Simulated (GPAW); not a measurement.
# The Be K absorption edge of BePd with and without a core hole

BePd in the cubic space group Pm3̄m, with a = 2.813 Å. Nearest to the absorbing atom are eight Pd at 2.44 Å and six Be at 2.81 Å. GPAW gave the spectrum, with LDA and dipole transitions into the empty bands. The lines are broadened by a Gaussian of 0.9 eV full width that widens to 3.5 eV at 25 eV.

Both curves are for the same site and scaled to the same mean over the first 20 eV, so a change of the whole doesn't show. Each counts energy from its own Fermi level.

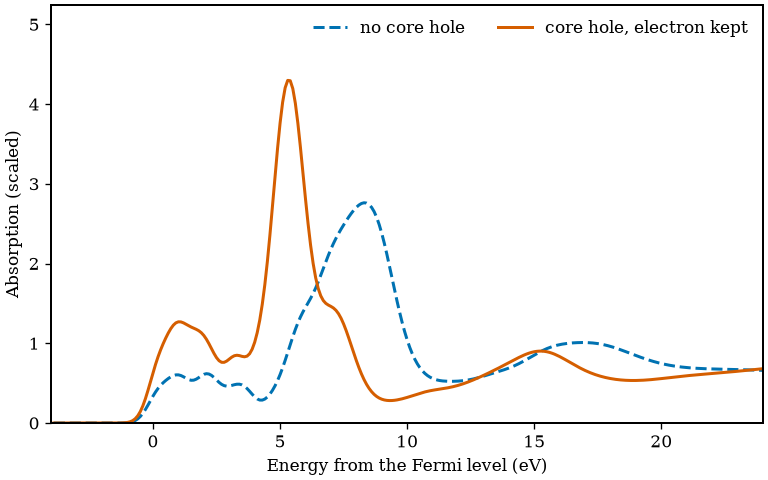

With the hole, the first 6 eV of the scaled curve hold 2.9 times the weight that they hold without it. Point by point the curves differ by up to 80 % of the greatest height. A core hole attracts the excited electron and pulls the empty states of its atom down. The holes repeat every 5.6 Å, close enough that they may still act on each other.

Unless a measurement is named, the values are calculated.

Run times and hardware (GPAW, LDA, BePd, cutoff 430 eV), all on 4 MPI ranks of AMD EPYC 9R14 (Zen 4), shared host:

| run | atoms | k-mesh | spectrum's k-mesh | empty bands | core hole | wall time |
| --- | --- | --- | --- | --- | --- | --- |
| SCF | 2 | 9×9×9 | – | – | – | 3.5 s |
| core-level spectrum | 2 | 12×12×12 | 11×11×11 | 22 | – | 6 s |
| core-level spectrum | 16 | 5×5×5 | 6×6×6 | 149 | XCH | 68 s |
